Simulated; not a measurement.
# Formation energy and levels of the substitutional impurity Sb_Mg in MgF2 (P4_2/mnm), part 2 of 2

Aim: at which Fermi levels does Sb_Mg in MgF2 (P4_2/mnm) change its charge? The model is a cell of 72 host atoms with 1 Mg taken out and 1 Sb put in.

Place-levels on PBEsol runs: charge-transition levels and formation energies with image-charge correction and potential alignment at the atomic sites; PAW set soft_1.

So far: Starting point; The runs of each charge state; Placing the levels, PBEsol.

## 3. Placing the levels, PBEsol (continued)

Levels between the charges placed, in eV above the valence top:

|  | gap (eV) | (+2/+1) | (+1/0) | (0/−1) |
| --- | --- | --- | --- | --- |
| PBEsol | 6.89 | 0.56 | 5.34 | 6.32 |

Corrections by state:

| charge | moment (μB) | image terms and alignment (eV) | band filling (eV) | ε used | over the lowest of its charge, as the program ranks them, band filling apart (eV) |
| --- | --- | --- | --- | --- | --- |
| +2 | 1.0 | 2.124 | - | principal values (4.84, 5.73, 5.73) | 0.000 |
| +1 | 0.0 | 0.695 | - | principal values (4.84, 5.73, 5.73) | 0.000 |
| 0 | 1.0 | 0.000 | - | - | 0.000 |
| −1 | 0.0 | 0.085 | - | principal values (4.84, 5.73, 5.73) | 0.000 |

The charged structures listed were also run neutral, and place-levels reads from each pair, by the potential or the spins, how wide the charge is by which they differ; that can be the carrier of either run.

| charge | rms radius (Å) | spread where it is widest against the cell (Å) | wide from (Å) | reading |
| --- | --- | --- | --- | --- |
| +2 | 3.7 | 2.17 | 1.61 | wide |
| +1 | 2.7 | 1.58 | 1.61 | narrow |
| −1 | 1.9 | 1.31 | 1.61 | narrow |

The neutral runs of these pairs need not share the spin of the lowest neutral state, and very wide values only mean spread over the cell.

From the program's caveats on the states, each cut to its opening words:

- charge +2 (1 μB): it parts from the run at its places by a charge that spreads by about 2.2 Å along one vector (1.6 Å or more is wide), by its potential at epsilon [2.03, 2.03, [...]
- charge +2 (1 μB): its alignment with the host at atomic sites is doubtful: the mean over the far sites moves by +0.1248 eV from their farther parts to their nearer, more than [...]
- charge +2 (1 μB): its displacements don't fall off away from the defect: farther atoms stand 0.036 Å off the host's places
- charge +2 (1 μB), 0 (1 μB): flagged: stability check not made
- charge +1: its alignment with the host at atomic sites is doubtful: the mean over the far sites moves by +0.0765 eV from their farther parts to their nearer, more than [...]
- charge +1: its displacements don't fall off away from the defect: farther atoms stand 0.031 Å off the host's places
- charge 0 (1 μB): its alignment with the host at atomic sites is doubtful: the mean over the far sites moves by +0.0645 eV from their farther parts to their nearer, more than [...]
- charge 0 (1 μB): its displacements don't fall off away from the defect: farther atoms stand 0.02 Å off the host's places
- charge −1: its alignment with the host at atomic sites is doubtful: the mean over the far sites moves by +0.0624 eV from their farther parts to their nearer, more than [...]
- charge −1: its displacements don't fall off away from the defect: farther atoms stand 0.041 Å off the host's places

Chemical potentials of the elements' reference phases, run alike. Formation energy by charge state (elemental references; gap 6.89 eV):

| charge | at valence top (eV) | at conduction bottom (eV) | correction included (eV) |
| --- | --- | --- | --- |
| +2 | 1.95 | 15.72 | 2.12 |
| +1 | 2.51 | 9.40 | 0.69 |
| 0 | 7.84 | 7.84 | 0.00 |
| −1 | 14.17 | 7.28 | 0.09 |

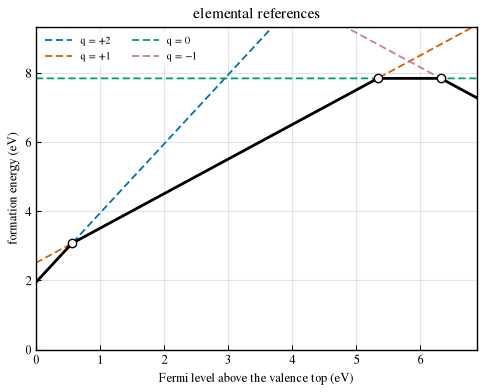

Formation energy against Fermi level; the thick line follows the lowest charge state and circles mark the transition levels.

Charge transition levels, in eV, zero at the valence-band top of the host:

|  | conduction bottom | valence top |
| --- | --- | --- |
| Sb_Mg | 6.89 | 0.00 |

|  | level | energy (eV) |
| --- | --- | --- |
| Sb_Mg | (+2/+1) | 0.56 |
| Sb_Mg | (+1/0) | 5.34 |
| Sb_Mg | (0/−1) | 6.32 |

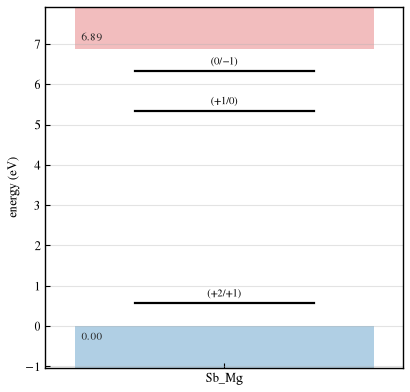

Charge transition levels. Shaded: valence and conduction bands.

## 4. The same at the relaxations' own k-points

The relaxations' own energies give the levels at their sampling, for comparison.

levels.relax_mesh.yaml reads:

```yaml
host:
  run: host.relax.run
  levels_from: { run: edges.relax.run }
states: [qm1.relax.run, q0_M1.relax.run, qp1.relax.run, qp2_M1.relax.run]
chemical_potentials:
  Mg:
    energy: -1912.054729
    dataset: "<sha256 of the dataset>"
  Sb:
    energy: -6408.164209
    dataset: <sha256 of the dataset>
```

Launch:

```
$ dft place-levels levels.relax_mesh.yaml -- --threads 4 --pin off --max-ram 15073MiB
```

Output:

```text
(+2/+1) 0.562 eV above the valence edge, 6.325 eV under the conduction edge
(+1/0) 5.338 eV above the valence edge, 1.550 eV under the conduction edge
(0/-1) 6.327 eV above the valence edge, 0.560 eV under the conduction edge
formation energy of charge +2: +1.948 eV with the Fermi level at the valence edge
formation energy of charge +1: +2.510 eV with the Fermi level at the valence edge
formation energy of charge 0: +7.847 eV with the Fermi level at the valence edge
formation energy of charge -1: +14.174 eV with the Fermi level at the valence edge
  edges by pbesol of host.levels_from (edges.relax.run), its mesh sampled to repeats of 27.57 Å (the valence edge +0.099 eV and the conduction edge -0.585 eV from those of the host's own run), gap 6.887 eV; the host is sampled to repeats of 13.06 Å
[... the lines on each state left out ...]
```

Run time: 0.17 s. Hardware: 4 threads of Arm Neoverse V1, shared host.

Levels between neighbouring charges, in eV above the valence top:

|  | gap (eV) | (+2/+1) | (+1/0) | (0/−1) |
| --- | --- | --- | --- | --- |
| one point at (¼, ¼, ¼) | 6.89 | 0.56 | 5.34 | 6.33 |
| a 2×2×2 shifted mesh | 6.89 | 0.56 | 5.34 | 6.32 |

Going from one point at (¼, ¼, ¼) to a 2×2×2 shifted mesh moves the levels that carry no band-filling term by up to 0.01 eV and formation energies against the elements by up to 0.01 eV.

## 5. What came out

```yaml
gap_of_the_host: 6.89 eV (PBEsol)
level_plus_2_plus_1: 0.56 eV above the valence top
level_plus_1_over_0: 5.34 eV above the valence top
level_0_minus_1: 6.32 eV above the valence top
lowest_of_the_charges_placed_just_above_the_valence_top_0p02_ev: +2
lowest_of_the_charges_placed_just_below_the_conduction_bottom_0p02_ev: −1
lowest_formation_energy_at_mid_gap_of_the_charges_run_elemental_references: 5.95 eV
```

What this shows: Of the charges placed (−1, 0, +1 and +2), the lowest changes at 0.56 eV (+2/+1), 5.34 eV (+1/0) and 6.32 eV (0/−1) above the valence top, in a gap of 6.89 eV. (+2/+1) lies nearer to a band edge than the share of the finite-size correction in it (1.43 eV), and that correction holds for a localised charge alone. Charges above +2 and below −1 were not placed, so these runs say nothing of levels that involve them. States placed: +2 at 1 μB; +1 at 0 μB; 0 at 1 μB; −1 at 0 μB. Other spin states or structures, where not listed, weren't placed. Corrections reach 2.1 eV, so the cell is small for these charges and their levels are rough. Sb is taken at its element; compounds, which aren't counted here, bound the chemical potentials and would shift these formation energies. Going from one point at (¼, ¼, ¼) to a 2×2×2 shifted mesh moves the levels that carry no band-filling term by up to 0.01 eV and formation energies against the elements by up to 0.01 eV. The program doubts the alignment of potentials for at least one state, a sign that the cell is small. Limits: PBEsol makes the gap too small and tends to spread out bound carriers; where a gas molecule sets a chemical potential or the host's formation energy, its binding is uncorrected; spin–orbit coupling, which can matter with heavy atoms, is left out.

[Logs are printed without paths, hosts, clocks, repeated set-up lines and the standing remarks that a program may print on its own settings, such as how far it seeks lower states.]

[Hosts, paths, dates, database ids (printed as entryN), source tags and the programs' standing remarks are cut or masked in the printed files.]

[Where a table of states has a column of steps, it counts the stored structures, which are thinned; the runs took as many ionic steps or more.]

[A defect's name tells the site on which it was built; relaxed atoms can leave that site.]

[For some hosts the program warned that the k-mesh of the response run may be too coarse for force constants and the static dielectric constant; such warnings are not shown here.]
